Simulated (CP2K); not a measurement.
**C3H6O (propylene oxide): GFN2-xTB**

Aim: the energy change on altering one bond length of C3H6O (propylene oxide) at GFN2-xTB, from 2 runs. 

The calculation is run with CP2K 2026.2.

**Measured values to compare with.**

From NIST CCCBDB, for the gas: dipole moment 2.01 D.

How close the calculation comes is told at the end.

### Step 1. Starting point

The species is C3H6O (10 atoms), typed as a singlet with charge 0. As SMILES, `CC1CO1`. The shape is that of a PBE0-D4/def2-TZVP optimisation.

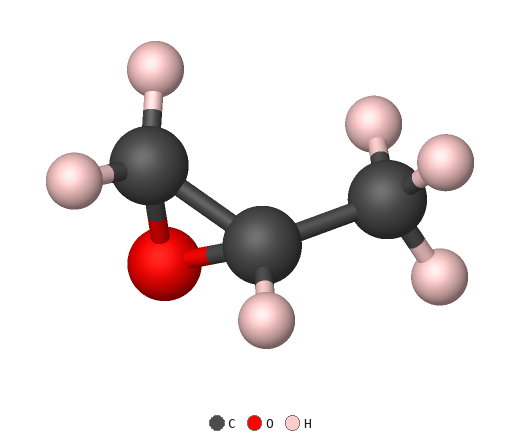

The structure, seen from a chosen angle (carbon dark grey, oxygen red, hydrogen pink).

### Step 2. The energy at GFN2-xTB

molecule.xyz reads:

```xyz
10

C      0.210800     0.403200    -1.162600
C      0.448800    -0.233800     0.169000
C     -0.546800    -0.202400     1.234900
O     -0.330600    -1.380700     0.475800
H     -0.858600     0.462700    -1.372600
H      0.629100     1.412900    -1.185300
H      0.685000    -0.176600    -1.958300
H      1.492600    -0.328400     0.468200
H     -1.496300     0.297800     1.056000
H     -0.234000    -0.254600     2.274900
```

molecule.inp reads:

```
&GLOBAL
    PROJECT molecule
    RUN_TYPE ENERGY
    PRINT_LEVEL MEDIUM
&END

&FORCE_EVAL
    METHOD Quickstep
    &DFT
        CHARGE 0
        MULTIPLICITY 1
        &QS
            METHOD XTB
            EPS_DEFAULT 1.0E-10
            &XTB
                GFN_TYPE TBLITE
                &TBLITE
                    METHOD GFN2
                &END
                CHECK_ATOMIC_CHARGES F
            &END
        &END
        &POISSON
            PERIODIC NONE
            POISSON_SOLVER ANALYTIC
        &END
        ! SCF settings
        &SCF
            SCF_GUESS ATOMIC
            EPS_SCF 1.0E-06
            MAX_SCF 150
            ADDED_MOS 2
            &DIAGONALIZATION
                ALGORITHM STANDARD
            &END
            &MIXING
                METHOD DIRECT_P_MIXING
                ALPHA 0.4
            &END
            &SMEAR ON
                METHOD FERMI_DIRAC
                ELECTRONIC_TEMPERATURE [K] 300
            &END
        &END
        ! extra output
        &PRINT
            &MOMENTS
                PERIODIC F
                REFERENCE COM
                MAX_MOMENT 1
            &END
            &MO ON
                ENERGIES T
                OCCUPATION_NUMBERS T
                NDIGITS 6
                &EACH
                    QS_SCF 0
                &END
                ADD_LAST NUMERIC
            &END
            &HIRSHFELD OFF
            &END
        &END
    &END
    ! atoms, cell and kinds
    &SUBSYS
        &CELL
            ABC [angstrom] 11 10.8 12.2
            PERIODIC NONE
        &END
        &TOPOLOGY
            COORD_FILE_NAME molecule.xyz
            COORD_FILE_FORMAT XYZ
            &CENTER_COORDINATES
            &END
        &END
    &END
&END
```

Command:

```bash
$ OMP_NUM_THREADS=1 cp2k.psmp molecule.inp > molecule.out
```

The program printed:

```text
CP2K| version string:                                       CP2K version 2026.2
 CP2K| Input file name                                              molecule.inp

 GLOBAL| Basis set file name                                           BASIS_SET
 GLOBAL| Potential file name                                           POTENTIAL
 GLOBAL| Coordinate file name                                       molecule.xyz
 GLOBAL| Method name                                                        CP2K
 GLOBAL| Project name                                                   molecule
 GLOBAL| Run type                                                         ENERGY
 GLOBAL| FFT library                                                       FFTW3
 GLOBAL| Diagonalization library                                       ScaLAPACK
 GLOBAL| Global print level                                               MEDIUM
 GLOBAL| Total number of message passing processes                             1
 GLOBAL| Number of threads for this process                                    1
 GLOBAL| CPU model name                                                  UNKNOWN

 CELL| Volume [angstrom^3]:                                          1449.360000
 CELL| Vector a [angstrom]:      11.000     0.000     0.000   |a| =    11.000000
 CELL| Vector b [angstrom]:       0.000    10.800     0.000   |b| =    10.800000
 CELL| Vector c [angstrom]:       0.000     0.000    12.200   |c| =    12.200000
 CELL| Angle (b,c), alpha [degree]:                                    90.000000
 CELL| Angle (a,c), beta  [degree]:                                    90.000000
 CELL| Angle (a,b), gamma [degree]:                                    90.000000
 CELL| Numerically orthorhombic:                                             YES
 CELL| Periodicity                                                          NONE

[... 38 lines left out ...]
 xTB| tblite SCC mixer min weight:                                     1.000E+00
[... 1 line left out ...]
 xTB| tblite SCC mixer weight factor:                                  1.000E-02
[... 133 lines left out ...]
  *** SCF run converged in    11 steps ***
[... 2 lines left out ...]
  Repulsive potential energy:                                   0.15244745880770
[... 1 line left out ...]
  Self-consistent dispersion energy:                           -0.00384843028408
[... 2 lines left out ...]
  Electronic entropic energy:                                  -0.00000000000000
[... 2 lines left out ...]
  Total energy:                                               -13.51613403534844
[... 12 lines left out ...]
 TB_DIPOLE| Dipole type                                             non-periodic
[... 1 line left out ...]
 TB_DIPOLE| Moment [a.u.]           0.18376466       0.85943819      -0.05040932
[... 1 line left out ...]
 TB_DIPOLE| Derivative [a.u.]       0.00000000       0.00000000       0.00000000
[... 13 lines left out ...]
 ENERGY| Total FORCE_EVAL ( QS ) energy [hartree]            -13.516134035348438

 MEMORY| Estimated peak process memory [MiB]                                 139

 -------------------------------------------------------------------------------
 ----                             MULTIGRID INFO                            ----
 -------------------------------------------------------------------------------
 total grid count     :           380              cutoff [a.u.]            1.00

 -------------------------------------------------------------------------------
 -                                                                             -
 -                                T I M I N G                                  -
 -                                                                             -
 -------------------------------------------------------------------------------
 SUBROUTINE                       CALLS  ASD         SELF TIME        TOTAL TIME
                                MAXIMUM       AVERAGE  MAXIMUM  AVERAGE  MAXIMUM
 CP2K                                 1  1.0    0.002    0.002    0.024    0.024
 qs_energies                          1  2.0    0.000    0.000    0.018    0.018
 scf_env_do_scf                       1  3.0    0.000    0.000    0.015    0.015
 scf_env_do_scf_inner_loop           11  4.0    0.002    0.002    0.015    0.015
 qs_scf_new_mos                      11  5.0    0.000    0.000    0.009    0.009
 calculate_dm_sparse                 12  6.0    0.000    0.000    0.006    0.006
 cp_dbcsr_plus_fm_fm_t               12  7.0    0.000    0.000    0.006    0.006
 dbcsr_multiply_generic              12  8.0    0.000    0.000    0.004    0.004
 qs_ks_update_qs_env                 11  5.0    0.000    0.000    0.003    0.003
 rebuild_ks_matrix                   11  6.0    0.000    0.000    0.003    0.003
 build_tblite_ks_matrix              11  7.0    0.002    0.002    0.003    0.003
 qs_init_subsys                       1  2.0    0.001    0.001    0.002    0.002
 copy_dbcsr_to_fm                    23  6.3    0.000    0.000    0.002    0.002
 make_m2s                            24  9.0    0.000    0.000    0.002    0.002
 dbcsr_complete_redistribute         47  8.2    0.001    0.001    0.002    0.002
 -------------------------------------------------------------------------------

 -------------------------------------------------------------------------------
```

Wall time 0.22 s (1 thread of Arm Neoverse V2, shared host).

### Step 3. The distorted shape

molecule.xyz reads:

```xyz
10

C     -0.624233     0.478879    -1.401958
C     -0.386233    -0.158121    -0.070358
C     -1.381833    -0.126721     0.995542
O     -1.165633    -1.305021     0.236442
H     -1.693633     0.538379    -1.611958
H     -0.205933     1.488579    -1.424658
H     -0.150033    -0.100921    -2.197658
H      1.492600    -0.328400     0.468200
H     -2.331333     0.373479     0.816642
H     -1.069033    -0.178921     2.035542
```

job.inp reads:

```
&GLOBAL
   PROJECT_NAME job
   RUN_TYPE ENERGY
   PRINT_LEVEL MEDIUM
&END

&FORCE_EVAL
   METHOD Quickstep
   &DFT
      CHARGE 0
      MULTIPLICITY 1
      &QS
         METHOD XTB
         EPS_DEFAULT 1.0E-10
         &XTB
            GFN_TYPE TBLITE
            &TBLITE
               METHOD GFN2
            &END
            CHECK_ATOMIC_CHARGES F
         &END
      &END
      &POISSON
         PERIODIC NONE
         POISSON_SOLVER ANALYTIC
      &END
      &SCF
         SCF_GUESS ATOMIC
         EPS_SCF 1.0E-06
         MAX_SCF 150
         ADDED_MOS 2
         &DIAGONALIZATION
            ALGORITHM STANDARD
         &END
         &MIXING
            METHOD DIRECT_P_MIXING
            ALPHA 0.4
         &END
         &SMEAR ON
            METHOD FERMI_DIRAC
            ELECTRONIC_TEMPERATURE [K] 300
         &END
      &END
      &PRINT
         &MOMENTS
            PERIODIC F
            REFERENCE COM
            MAX_MOMENT 1
         &END
         &MO ON
            ENERGIES T
            OCCUPATION_NUMBERS T
            NDIGITS 6
            &EACH
               QS_SCF 0
            &END
            ADD_LAST NUMERIC
         &END
         &HIRSHFELD OFF
         &END
      &END
   &END
   &SUBSYS
      &CELL
         ABC [angstrom] 11.8 10.8 12.2
         PERIODIC NONE
      &END
      &TOPOLOGY
         COORD_FILE_NAME molecule.xyz
         COORD_FILE_FORMAT XYZ
         &CENTER_COORDINATES
         &END
      &END
   &END
&END
```

Command:

```bash
$ OMP_NUM_THREADS=1 cp2k.psmp -i job.inp > job.out 2>&1
```

The program printed:

```text
CP2K| version string:                                       CP2K version 2026.2
 CP2K| Input file name                                                   job.inp

 GLOBAL| Basis set file name                                           BASIS_SET
 GLOBAL| Potential file name                                           POTENTIAL
 GLOBAL| Coordinate file name                                       molecule.xyz
 GLOBAL| Method name                                                        CP2K
 GLOBAL| Project name                                                        job
 GLOBAL| Run type                                                         ENERGY
 GLOBAL| FFT library                                                       FFTW3
 GLOBAL| Diagonalization library                                       ScaLAPACK
 GLOBAL| Global print level                                               MEDIUM
 GLOBAL| Total number of message passing processes                             1
 GLOBAL| Number of threads for this process                                    1
 GLOBAL| CPU model name                                                  UNKNOWN

 CELL| Volume [angstrom^3]:                                          1554.768000
 CELL| Vector a [angstrom]:      11.800     0.000     0.000   |a| =    11.800000
 CELL| Vector b [angstrom]:       0.000    10.800     0.000   |b| =    10.800000
 CELL| Vector c [angstrom]:       0.000     0.000    12.200   |c| =    12.200000
 CELL| Angle (b,c), alpha [degree]:                                    90.000000
 CELL| Angle (a,c), beta  [degree]:                                    90.000000
 CELL| Angle (a,b), gamma [degree]:                                    90.000000
 CELL| Numerically orthorhombic:                                             YES
 CELL| Periodicity                                                          NONE

[... 38 lines left out ...]
 xTB| tblite SCC mixer min weight:                                     1.000E+00
[... 1 line left out ...]
 xTB| tblite SCC mixer weight factor:                                  1.000E-02
[... 137 lines left out ...]
  *** SCF run converged in    15 steps ***
[... 2 lines left out ...]
  Repulsive potential energy:                                   0.13573970684447
[... 1 line left out ...]
  Self-consistent dispersion energy:                           -0.00442870769833
[... 2 lines left out ...]
  Electronic entropic energy:                                  -0.00000000000000
[... 2 lines left out ...]
  Total energy:                                               -13.40510306411216
[... 12 lines left out ...]
 TB_DIPOLE| Dipole type                                             non-periodic
[... 1 line left out ...]
 TB_DIPOLE| Moment [a.u.]          -0.31744564       0.89057893      -0.22329455
[... 1 line left out ...]
 TB_DIPOLE| Derivative [a.u.]       0.00000000       0.00000000       0.00000000
[... 13 lines left out ...]
 ENERGY| Total FORCE_EVAL ( QS ) energy [hartree]            -13.405103064112165

 MEMORY| Estimated peak process memory [MiB]                                 139

 -------------------------------------------------------------------------------
 ----                             MULTIGRID INFO                            ----
 -------------------------------------------------------------------------------
 total grid count     :           380              cutoff [a.u.]            1.00

 -------------------------------------------------------------------------------
 -                                                                             -
 -                                T I M I N G                                  -
 -                                                                             -
 -------------------------------------------------------------------------------
 SUBROUTINE                       CALLS  ASD         SELF TIME        TOTAL TIME
                                MAXIMUM       AVERAGE  MAXIMUM  AVERAGE  MAXIMUM
 CP2K                                 1  1.0    0.002    0.002    0.030    0.030
 qs_energies                          1  2.0    0.000    0.000    0.023    0.023
 scf_env_do_scf                       1  3.0    0.000    0.000    0.021    0.021
 scf_env_do_scf_inner_loop           15  4.0    0.002    0.002    0.021    0.021
 qs_scf_new_mos                      15  5.0    0.000    0.000    0.013    0.013
 calculate_dm_sparse                 16  6.0    0.000    0.000    0.008    0.008
 cp_dbcsr_plus_fm_fm_t               16  7.0    0.000    0.000    0.008    0.008
 dbcsr_multiply_generic              16  8.0    0.000    0.000    0.006    0.006
 qs_ks_update_qs_env                 15  5.0    0.000    0.000    0.004    0.004
 rebuild_ks_matrix                   15  6.0    0.000    0.000    0.004    0.004
 build_tblite_ks_matrix              15  7.0    0.003    0.003    0.003    0.003
 copy_dbcsr_to_fm                    31  6.4    0.000    0.000    0.003    0.003
 make_m2s                            32  9.0    0.000    0.000    0.003    0.003
 dbcsr_complete_redistribute         63  8.2    0.001    0.001    0.002    0.002
 qs_init_subsys                       1  2.0    0.001    0.001    0.002    0.002
 -------------------------------------------------------------------------------

 -------------------------------------------------------------------------------
```

Run time: 0.22 s. Hardware: 1 thread of Arm Neoverse V2, shared host.

### Step 4. Summary of results

Level: GFN2-xTB.

| quantity | value |
| --- | --- |
| first shape: total energy | -13.51613 Eh |
| first shape: dipole moment (from atomic charges alone) | 2.24 D |
| first shape: HOMO energy | -11.33 eV |
| first shape: LUMO energy | -2.46 eV |
| first shape: HOMO–LUMO gap | 8.88 eV |
| distorted shape: total energy | -13.40510 Eh |
| distorted shape: dipole moment (from atomic charges alone) | 2.47 D |
| distorted shape: HOMO energy | -10.91 eV |
| distorted shape: LUMO energy | -7.94 eV |
| distorted shape: HOMO–LUMO gap | 2.97 eV |
| energy change with the C2–H8 bond stretched from 1.090 to 1.962 Å | 3.021 eV |

One bond (distorted shape) is far stretched, which a spin-restricted single reference describes badly. With the C2–H8 bond stretched from 1.090 to 1.962 Å the energy rises by 3.02 eV (70 kcal/mol). The first shape isn't relaxed at this level, so the change isn't measured from a minimum. A restricted reference can't describe the breaking bond well at this length. Experiment gives 2.01 D for the dipole moment (NIST CCCBDB), so the computed value is 0.23 D (11 %) too high. Mulliken charges (distorted shape) run from -0.30 on O4 to +0.13 on C2.
